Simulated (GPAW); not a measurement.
# AgBr: convergence and level of theory in optics

Settings are changed, step by step, from a base run on AgBr. The cell comes from an older database entry, whose edges can differ from later determinations, mostly by under a per cent.

Program: GPAW 26.7.0. Level of theory: DFT, LDA, plane-wave PAW (GPAW data sets), scalar-relativistic, RPA, optical limit. Results are calculated unless marked as measured.

The database entry behind the starting cell differs from later determinations by our own check (about 0.6 % short of the room-temperature cell), so it need not match the best structure at ambient conditions.

## Step 1: Starting point

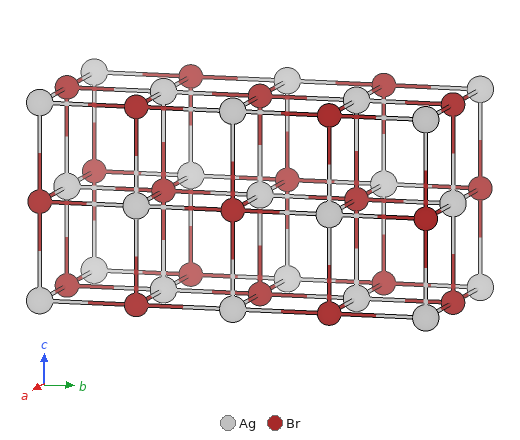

Start, viewed slightly off an axis; silver light grey, bromine red. 1×2×1 cells are drawn. This picture shows the conventional cell, with its axes. Some periodic images of atoms are drawn too.

As a file:

```cif
data_structure
_symmetry_space_group_name_H-M 'P 1'
_symmetry_Int_Tables_number 1
_cell_length_a 4.0590
_cell_length_b 4.0590
_cell_length_c 4.0590
_cell_angle_alpha 60.000
_cell_angle_beta 60.000
_cell_angle_gamma 60.000
_cell_volume 47.29
loop_
_atom_site_label
_atom_site_type_symbol
_atom_site_fract_x
_atom_site_fract_y
_atom_site_fract_z
_atom_site_occupancy
Ag1 Ag 0.00000 0.00000 0.00000 1
Br2 Br 0.50000 0.50000 0.50000 1
```

## Step 2: Ground state

First the ground state: is it a metal or has it a gap?

This step: DFT, LDA, plane-wave PAW (GPAW data sets), scalar-relativistic, ground state (GPAW 26.7.0).

gs.py reads:

```python
from ase import Atoms
from ase.dft.bandgap import bandgap
from gpaw import GPAW, PW, FermiDirac

atoms = Atoms(['Ag', 'Br'],
              cell=[[0.000000000000, 2.870150000000, 2.870150000000],
                    [2.870150000000, 0.000000000000, 2.870150000000],
                    [2.870150000000, 2.870150000000, 0.000000000000]],
              scaled_positions=[[0.000000000000, 0.000000000000, 0.000000000000],
                                [0.500000000000, 0.500000000000, 0.500000000000]],
              pbc=[True, True, True])
atoms.calc = GPAW(mode=PW(450), xc='LDA', kpts={'size': (7, 7, 7), 'gamma': True},
                  occupations=FermiDirac(0.05), maxiter=150, txt='gs.txt')
print('energy (eV)', atoms.get_potential_energy())
print('Fermi level (eV)', atoms.calc.get_fermi_level())
print('valence electrons', atoms.calc.get_number_of_electrons())
print('gap (eV)', bandgap(atoms.calc, output=None)[0])
print('direct gap (eV)', bandgap(atoms.calc, direct=True, output=None)[0])
atoms.calc.write('gs.gpw')
```

Started as:

```sh
> OMP_NUM_THREADS=1 python gs.py
```

Numbers of over 12 decimals in the logs are rounded to 6 here.

The program printed:

```text
__  _  _
 | _ |_)|_||  |
 |__||  | ||/\| - 26.7.0

Versions:
  Python: 3.12.14
  ASE:    3.29.0
  Numpy:  2.5.5
  Scipy:  1.18.1
  Libxc:  7.0.0

Input parameters:
  mode=PW(ecut=450.000000),
  kpts=MonkhorstPack(size=(7, 7, 7), gamma=True),
  maxiter=150,
  occupations=Occupations(name='fermi-dirac', width=0.05, fixmagmom=False),
  xc=XC(name='LDA')

Diagonalizing LCAO Hamiltonian
Converting LCAO to pw mode

[...]
|         14 |        13.700 |     0.000 |
|         15 |        13.700 |     0.000 |

Gap: 0.440 eV
Transition (v -> c):
  (s=0, k=19, n=11, [0.43, 0.43, 0.43]) -> (s=0, k=0, n=12, [0.00, 0.00, 0.00])
Direct/indirect transitions are different
Direct gap: 2.321 eV
Transition at: (s=0, k=0, n=11, [0.00, 0.00, 0.00])

--- standard output ---
energy (eV) -6.456946
Fermi level (eV) 4.083956
valence electrons 24.0
gap (eV) 0.440050
direct gap (eV) 2.320934
[key lines of the parts left out:]
Converged in 8 steps
Free energy:      -6.457061
dipole moment: (-17.674378, -17.674378, -17.674378)  # |e|*Ang
```

Run time: 5.2 s. Hardware: 1 thread of Arm Neoverse V1, shared host; peak memory 0.13 GiB.

This step gave:

| Quantity | Value |
| --- | --- |
| energy | -6.457 eV |
| Fermi energy | 4.084 eV |
| gap on the k-mesh | 0.4400 eV |
| direct gap on the mesh | 2.321 eV |
| electrons | 24 |

There is a gap, 0.44 eV on this mesh (points off the mesh can give less), so no carriers' term is needed.

## Step 3: Bands for the response

The response needs many more empty bands than the density does.

This step: DFT, LDA, plane-wave PAW (GPAW data sets), scalar-relativistic, bands at fixed density (GPAW 26.7.0).

nscf.py reads:

```python
from ase.dft.bandgap import bandgap
from gpaw import GPAW, FermiDirac

calc = GPAW('gs.gpw').fixed_density(kpts={'size': (12, 12, 12), 'gamma': True}, nbands=43, convergence={'bands': 37},
                                    occupations=FermiDirac(0.001), txt='nscf.txt')
print('gap (eV)', bandgap(calc, output=None)[0])
print('direct gap (eV)', bandgap(calc, direct=True, output=None)[0])
print('top band over the Fermi level (eV)', min(calc.get_eigenvalues(kpt=k)[36] for k in range(len(calc.get_ibz_k_points()))) - calc.get_fermi_level())
calc.write('full.gpw', mode='all')
```

Started as:

```sh
> OMP_NUM_THREADS=1 python nscf.py
```

The program printed:

```text
Diagonalizing LCAO Hamiltonian
Converting LCAO to pw mode
convergence criteria:
- Maximum integral of absolute [eigenst]ate change: 4e-08 eV^2 / valence electron
maximum number of iterations: 150

SCF iterations
|iter     |      energy | eigst |  dens |
|iter:   1||             | +3.36 |       |
|iter:   2||             | +1.88 |       |
|iter:   3||             | +0.85 |       |
[...]
|iter:  13||             | -6.66 |       |
|iter:  14||             | -7.15 |       |
|iter:  15||             | -7.69c|       |
SCF steps: 15
  __  _  _
 | _ |_)|_||  |
 |__||  | ||/\| - 26.7.0

Versions:
  Python: 3.12.14
  ASE:    3.29.0
  Numpy:  2.5.5
  Scipy:  1.18.1
  Libxc:  7.0.0

Input parameters:
  mode=PW(ecut=450.000000),
  convergence={'bands': 37},
  gpts=array([20, 20, 20]),
  kpts=MonkhorstPack(size=(12, 12, 12), gamma=True),
  maxiter=150,
  nbands=43,
  occupations=Occupations(name='fermi-dirac', width=0.001, fixmagmom=False),
  parallel={},
  xc=XC(name='LDA')

--- standard output ---
gap (eV) 0.364833
direct gap (eV) 2.320934
top band over the Fermi level (eV) 31.863380
```

The job ended after 60 s (1 thread; peak memory 0.2 GiB).

This step gave:

- gap on the k-mesh: 0.3648 eV

## Step 4: Dielectric function, RPA

Transitions between filled and empty bands, summed over the zone, give the optical response, so mesh, band count and broadening shape it.

The induced potential is part of this response.

This step: DFT, LDA, plane-wave PAW (GPAW data sets), scalar-relativistic, RPA, optical limit (GPAW 26.7.0).

df.py reads:

```python
from gpaw.response.df import DielectricFunction

df = DielectricFunction('full.gpw', frequencies={'type': 'nonlinear', 'domega0': 0.03, 'omega2': 8},
                        ecut=50,
                        eta=0.2,
                        nbands=37,
                        txt='df.txt')
for direction in ['x']:
    df.get_dielectric_function(xc='RPA', direction=direction, filename=f'df_{direction}.csv')
```

Started as:

```sh
> OMP_NUM_THREADS=1 python df.py
```

The program printed:

```text
Using integrator: PointIntegrator
NonLinearFrequencyDescriptor(from 0.000 to 92.916 eV, 534 points)
Nonperiodic BCs:  [False False False]
Using integrator: PointIntegrator
NonLinearFrequencyDescriptor(from 0.000 to 92.916 eV, 534 points)
Nonperiodic BCs:  [False False False]

Calculating chi0 body with:
    Ground state adapter containing:
    Number of spins: 1
    Number of kpoints: 1728
    Number of irreducible kpoints: 72
    Number of completely occupied states: 12
    Number of partially occupied states: 12

    Linear response parametrization:
    q_c: [0.0, 0.0, 0.0]
[...]
Calculating chi0 optical extensions with:
    Ground state adapter containing:
    Number of spins: 1
    Number of kpoints: 1728
    Number of irreducible kpoints: 72
    Number of completely occupied states: 12
    Number of partially occupied states: 12

    Linear response parametrization:
    Number of frequency points: 534
    Planewave cutoff: 50.0
    Number of bands: 37
    Number of planewaves: 27
    Broadening (eta): 0.2
Integrating chi0 head and wings.

Symmetries of q_c:
    Direct symmetries (Uq -> q): 48
    Indirect symmetries (TUq -> q): 0
In total 48 allowed symmetries.

72 groups of equivalent kpoints. 95.833333% reduction.

Integral kind: spectral function wings
```

It took 9.3 s on 1 thread; peak memory 0.24 GiB.

This step gave:

```
electronic dielectric constant ε∞, mean over x, y and z (by symmetry where fewer were run) : 6.276
main peak of Im epsilon, first axis                                                        : 4.304 eV
```

Values under the direct gap are tails of Lorentzian lines. Im ε, E ∥ x against photon energy; read off at these points:

| photon energy (eV) | Im ε, E ∥ x |
| --- | --- |
| 0.0 | 0 |
| 2.0 | 0.501 |
| 4.0 | 9.28 |
| 4.3 | 10.4 |
| 6.0 | 4.47 |
| 8.0 | 3.97 |
| 10.0 | 2.81 |
| 12.0 | 1.88 |
| 14.0 | 0.870 |
| 16.0 | 0.832 |
| 18.0 | 0.667 |
| 20.0 | 0.745 |
| 22.0 | 0.456 |
| 24.0 | 0.423 |
| 26.0 | 0.342 |
| 28.0 | 0.409 |

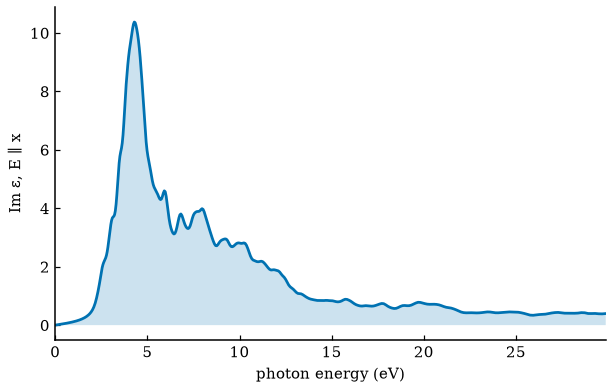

Im ε, E ∥ x, plotted against photon energy.

The Im ε, E ∥ x has its highest peak at 4.29 eV. 

## Step 5: Local-field cutoff, 20 eV

The size of the dielectric matrix is changed.

Changes to df.py since step 4:

```diff
@@ -3,3 +3,3 @@
 df = DielectricFunction('full.gpw', frequencies={'type': 'nonlinear', 'domega0': 0.03, 'omega2': 8},
-                        ecut=50,
+                        ecut=20,
                         eta=0.2,
```

Started as:

```sh
> OMP_NUM_THREADS=1 python df.py
```

The program printed:

```text
Using integrator: PointIntegrator
NonLinearFrequencyDescriptor(from 0.000 to 92.916 eV, 534 points)
Nonperiodic BCs:  [False False False]
Using integrator: PointIntegrator
NonLinearFrequencyDescriptor(from 0.000 to 92.916 eV, 534 points)
Nonperiodic BCs:  [False False False]

Calculating chi0 body with:
    Ground state adapter containing:
    Number of spins: 1
    Number of kpoints: 1728
    Number of irreducible kpoints: 72
    Number of completely occupied states: 12
    Number of partially occupied states: 12

    Linear response parametrization:
    q_c: [0.0, 0.0, 0.0]
[...]
Calculating chi0 optical extensions with:
    Ground state adapter containing:
    Number of spins: 1
    Number of kpoints: 1728
    Number of irreducible kpoints: 72
    Number of completely occupied states: 12
    Number of partially occupied states: 12

    Linear response parametrization:
    Number of frequency points: 534
    Planewave cutoff: 20.0
    Number of bands: 37
    Number of planewaves: 15
    Broadening (eta): 0.2
Integrating chi0 head and wings.

Symmetries of q_c:
    Direct symmetries (Uq -> q): 48
    Indirect symmetries (TUq -> q): 0
In total 48 allowed symmetries.

72 groups of equivalent kpoints. 95.833333% reduction.

Integral kind: spectral function wings
```

It took 9.5 s on 1 thread; peak memory 0.22 GiB.

The local-field cutoff is low, so local fields may not be converged.

The Im ε has structure finer than the step of the table below, so its rows give means over 2.5 eV, whole bins alone (the curve runs from 0 to 29.9 eV). Peaks (eV: height): base run 4.29: 10.4; local-field cutoff, 20 eV 4.29: 10.3.

The runs together. Im ε against photon energy; means over each step:

| photon energy (eV) | base run | local-field cutoff, 20 eV |
| --- | --- | --- |
| 2.5 | 2.25 | 2.26 |
| 5.0 | 6.72 | 6.68 |
| 7.5 | 3.49 | 3.51 |
| 10.0 | 2.63 | 2.63 |
| 12.5 | 1.52 | 1.53 |
| 15.0 | 0.840 | 0.851 |
| 17.5 | 0.658 | 0.671 |
| 20.0 | 0.703 | 0.720 |
| 22.5 | 0.466 | 0.492 |
| 25.0 | 0.410 | 0.433 |
| 27.5 | 0.408 | 0.431 |

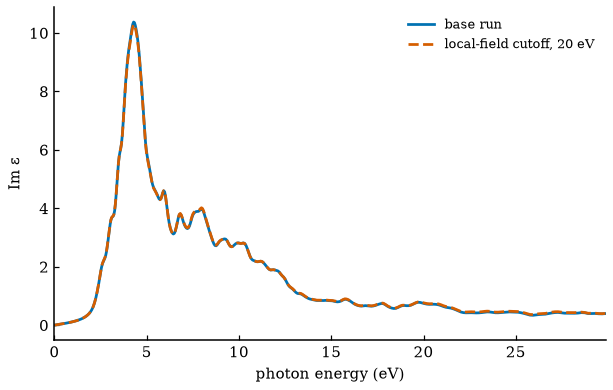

Im ε against photon energy.

ε∞ stays at 6.28 and the main peak stays at 4.30 eV, at about the same cost with the bands' step included (this step alone took 9.5 s, against 9.3 s).

## Step 6: Bootstrap kernel with scissors of 2 eV

A long-range kernel whose strength is iterated with ε.

This step: DFT, LDA, plane-wave PAW (GPAW data sets), scalar-relativistic, linear-response TDDFT with the bootstrap kernel, optical limit (GPAW 26.7.0).

df.py reads:

```python
from gpaw.response.df import DielectricFunction

df = DielectricFunction('full.gpw', frequencies={'type': 'nonlinear', 'domega0': 0.03, 'omega2': 8},
                        ecut=50,
                        eta=0.2,
                        nbands=37,
                        eshift=2,
                        txt='df.txt')
for direction in ['x']:
    df.get_dielectric_function(xc='Bootstrap', direction=direction, filename=f'df_{direction}.csv')
```

Started as:

```sh
> OMP_NUM_THREADS=1 python df.py
```

The program printed:

```text
Using integrator: PointIntegrator
NonLinearFrequencyDescriptor(from 0.000 to 92.916 eV, 534 points)
Nonperiodic BCs:  [False False False]
Using integrator: PointIntegrator
NonLinearFrequencyDescriptor(from 0.000 to 92.916 eV, 534 points)
Nonperiodic BCs:  [False False False]

Calculating chi0 body with:
    Ground state adapter containing:
    Number of spins: 1
    Number of kpoints: 1728
    Number of irreducible kpoints: 72
    Number of completely occupied states: 12
    Number of partially occupied states: 12

    Linear response parametrization:
    q_c: [0.0, 0.0, 0.0]
[...]
Calculating chi0 optical extensions with:
    Ground state adapter containing:
    Number of spins: 1
    Number of kpoints: 1728
    Number of irreducible kpoints: 72
    Number of completely occupied states: 12
    Number of partially occupied states: 12

    Linear response parametrization:
    Number of frequency points: 534
    Planewave cutoff: 50.0
    Number of bands: 37
    Number of planewaves: 27
    Broadening (eta): 0.2
Integrating chi0 head and wings.

Symmetries of q_c:
    Direct symmetries (Uq -> q): 48
    Indirect symmetries (TUq -> q): 0
In total 48 allowed symmetries.

72 groups of equivalent kpoints. 95.833333% reduction.

Integral kind: spectral function wings
```

The job ended after 9.4 s (1 thread; peak memory 0.24 GiB).

Read-outs, printed or worked out from the files:

```
electronic dielectric constant ε∞, mean over x, y and z (by symmetry where fewer were run) : 5.613
main peak of Im epsilon, first axis                                                        : 5.835 eV
```

The Im ε has structure finer than the step of the table below, so its rows give means over 2.5 eV, whole bins alone (the curve runs from 0 to 29.9 eV). Peaks (eV: height): base run 4.29: 10.4; bootstrap kernel with scissors of 2 eV 5.82: 13.8.

The runs together. Im ε against photon energy; means over each step:

| photon energy (eV) | base run | bootstrap kernel with scissors of 2 eV |
| --- | --- | --- |
| 2.5 | 2.25 | 0.214 |
| 5.0 | 6.72 | 7.11 |
| 7.5 | 3.49 | 5.08 |
| 10.0 | 2.63 | 3.24 |
| 12.5 | 1.52 | 2.24 |
| 15.0 | 0.840 | 1.17 |
| 17.5 | 0.658 | 0.757 |
| 20.0 | 0.703 | 0.640 |
| 22.5 | 0.466 | 0.667 |
| 25.0 | 0.410 | 0.429 |
| 27.5 | 0.408 | 0.396 |

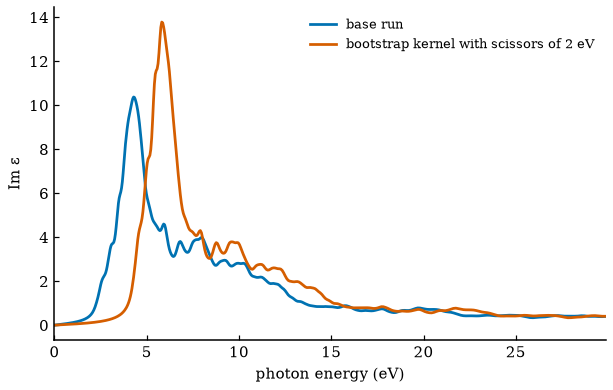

Im ε against photon energy.

ε∞ goes from 6.28 to 5.61 and the main peak goes from 4.30 to 5.83 eV, at about the same cost with the bands' step included (this step alone took 9.4 s, against 9.3 s). Kernel and scissors change together here, so their effects are mixed.

## Step 7: ALDA kernel

ALDA on top of RPA lets exchange and correlation respond too.

This step: DFT, LDA, plane-wave PAW (GPAW data sets), scalar-relativistic, linear-response TDDFT with the ALDA kernel, optical limit (GPAW 26.7.0).

df.py reads:

```python
from gpaw.response.df import DielectricFunction

df = DielectricFunction('full.gpw', frequencies={'type': 'nonlinear', 'domega0': 0.03, 'omega2': 8},
                        ecut=50,
                        eta=0.2,
                        nbands=37,
                        txt='df.txt')
for direction in ['x']:
    df.get_dielectric_function(xc='ALDA', direction=direction, filename=f'df_{direction}.csv')
```

Started as:

```sh
> OMP_NUM_THREADS=1 python df.py
```

The program printed:

```text
Using integrator: PointIntegrator
NonLinearFrequencyDescriptor(from 0.000 to 92.916 eV, 534 points)
Nonperiodic BCs:  [False False False]
Using integrator: PointIntegrator
NonLinearFrequencyDescriptor(from 0.000 to 92.916 eV, 534 points)
Nonperiodic BCs:  [False False False]

Calculating chi0 body with:
    Ground state adapter containing:
    Number of spins: 1
    Number of kpoints: 1728
    Number of irreducible kpoints: 72
    Number of completely occupied states: 12
    Number of partially occupied states: 12

    Linear response parametrization:
    q_c: [0.0, 0.0, 0.0]
[...]
Calculating chi0 optical extensions with:
    Ground state adapter containing:
    Number of spins: 1
    Number of kpoints: 1728
    Number of irreducible kpoints: 72
    Number of completely occupied states: 12
    Number of partially occupied states: 12

    Linear response parametrization:
    Number of frequency points: 534
    Planewave cutoff: 50.0
    Number of bands: 37
    Number of planewaves: 27
    Broadening (eta): 0.2
Integrating chi0 head and wings.

Symmetries of q_c:
    Direct symmetries (Uq -> q): 48
    Indirect symmetries (TUq -> q): 0
In total 48 allowed symmetries.

72 groups of equivalent kpoints. 95.833333% reduction.

Integral kind: spectral function wings
```

It took 11 s on 1 thread; peak memory 0.51 GiB.

Read-outs, printed or worked out from the files:

```
electronic dielectric constant ε∞, mean over x, y and z (by symmetry where fewer were run) : 6.386
main peak of Im epsilon, first axis                                                        : 4.302 eV
```

The Im ε has structure finer than the step of the table below, so its rows give means over 2.5 eV, whole bins alone (the curve runs from 0 to 29.9 eV). Peaks (eV: height): base run 4.29: 10.4; ALDA kernel 4.29: 10.5.

The runs together. Table of Im ε by photon energy; means over each step:

| photon energy (eV) | base run | ALDA kernel |
| --- | --- | --- |
| 2.5 | 2.25 | 2.29 |
| 5.0 | 6.72 | 6.78 |
| 7.5 | 3.49 | 3.62 |
| 10.0 | 2.63 | 2.84 |
| 12.5 | 1.52 | 1.52 |
| 15.0 | 0.840 | 0.866 |
| 17.5 | 0.658 | 0.703 |
| 20.0 | 0.703 | 0.729 |
| 22.5 | 0.466 | 0.479 |
| 25.0 | 0.410 | 0.419 |
| 27.5 | 0.408 | 0.402 |

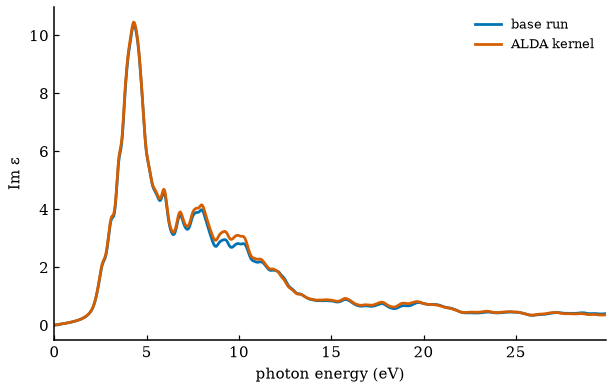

Im ε, plotted against photon energy.

ε∞ goes from 6.28 to 6.39 and the main peak stays at 4.30 eV, at about the same cost with the bands' step included (this step alone took 11 s, against 9.3 s).

## Step 8: Fewer bands

Against step 4, at the same geometry, the band count changes.

How many empty bands does the window need?

This step: DFT, LDA, plane-wave PAW (GPAW data sets), scalar-relativistic, RPA, optical limit (GPAW 26.7.0).

df.py reads:

```python
from gpaw.response.df import DielectricFunction

df = DielectricFunction('full.gpw', frequencies={'type': 'nonlinear', 'domega0': 0.03, 'omega2': 8},
                        ecut=50,
                        eta=0.2,
                        nbands=20,
                        txt='df.txt')
for direction in ['x']:
    df.get_dielectric_function(xc='RPA', direction=direction, filename=f'df_{direction}.csv')
```

Started as:

```sh
> OMP_NUM_THREADS=1 python df.py
```

The program printed:

```text
Using integrator: PointIntegrator
NonLinearFrequencyDescriptor(from 0.000 to 70.925 eV, 507 points)
Nonperiodic BCs:  [False False False]
Using integrator: PointIntegrator
NonLinearFrequencyDescriptor(from 0.000 to 70.925 eV, 507 points)
Nonperiodic BCs:  [False False False]

Calculating chi0 body with:
    Ground state adapter containing:
    Number of spins: 1
    Number of kpoints: 1728
    Number of irreducible kpoints: 72
    Number of completely occupied states: 12
    Number of partially occupied states: 12

    Linear response parametrization:
    q_c: [0.0, 0.0, 0.0]
[...]
Calculating chi0 optical extensions with:
    Ground state adapter containing:
    Number of spins: 1
    Number of kpoints: 1728
    Number of irreducible kpoints: 72
    Number of completely occupied states: 12
    Number of partially occupied states: 12

    Linear response parametrization:
    Number of frequency points: 507
    Planewave cutoff: 50.0
    Number of bands: 20
    Number of planewaves: 27
    Broadening (eta): 0.2
Integrating chi0 head and wings.

Symmetries of q_c:
    Direct symmetries (Uq -> q): 48
    Indirect symmetries (TUq -> q): 0
In total 48 allowed symmetries.

72 groups of equivalent kpoints. 95.833333% reduction.

Integral kind: spectral function wings
```

The job ended after 5.9 s (1 thread; peak memory 0.24 GiB).

Numbers from this step:

| Item | Value |
| --- | --- |
| electronic dielectric constant ε∞, mean over x, y and z (by symmetry where fewer were run) | 6.148 |
| main peak of Im epsilon, first axis | 4.304 eV |

The runs together. Im ε against photon energy; read off at these points:

| photon energy (eV) | base run | fewer bands |
| --- | --- | --- |
| 0.0 | 0 | 0 |
| 2.0 | 0.501 | 0.497 |
| 4.0 | 9.28 | 9.16 |
| 4.3 | 10.4 | 10.2 |
| 6.0 | 4.47 | 4.41 |
| 8.0 | 3.97 | 3.94 |
| 10.0 | 2.81 | 2.86 |
| 12.0 | 1.88 | - |
| 14.0 | 0.870 | - |
| 16.0 | 0.832 | - |
| 18.0 | 0.667 | - |
| 20.0 | 0.745 | - |
| 22.0 | 0.456 | - |
| 24.0 | 0.423 | - |
| 26.0 | 0.342 | - |
| 28.0 | 0.409 | - |

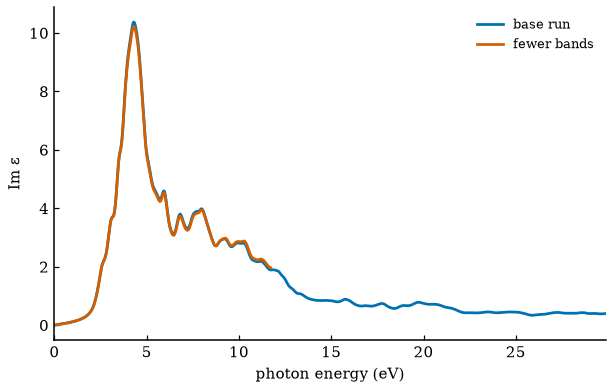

Im ε against photon energy.

ε∞ goes from 6.28 to 6.15 and the main peak stays at 4.30 eV, at about the same cost with the bands' step included (this step alone took 5.9 s, against 9.3 s).

[end of part 1 of 2]

[Machine, clock and banner lines and Python warnings are left out of the logs.]

[Logs are printed without paths, hosts, clocks, repeated set-up lines and the standing remarks that a program may print on its own settings, such as how far it seeks lower states.]

[Hosts, paths, dates, database ids (printed as entryN), source tags and the programs' standing remarks are cut or masked in the printed files.]
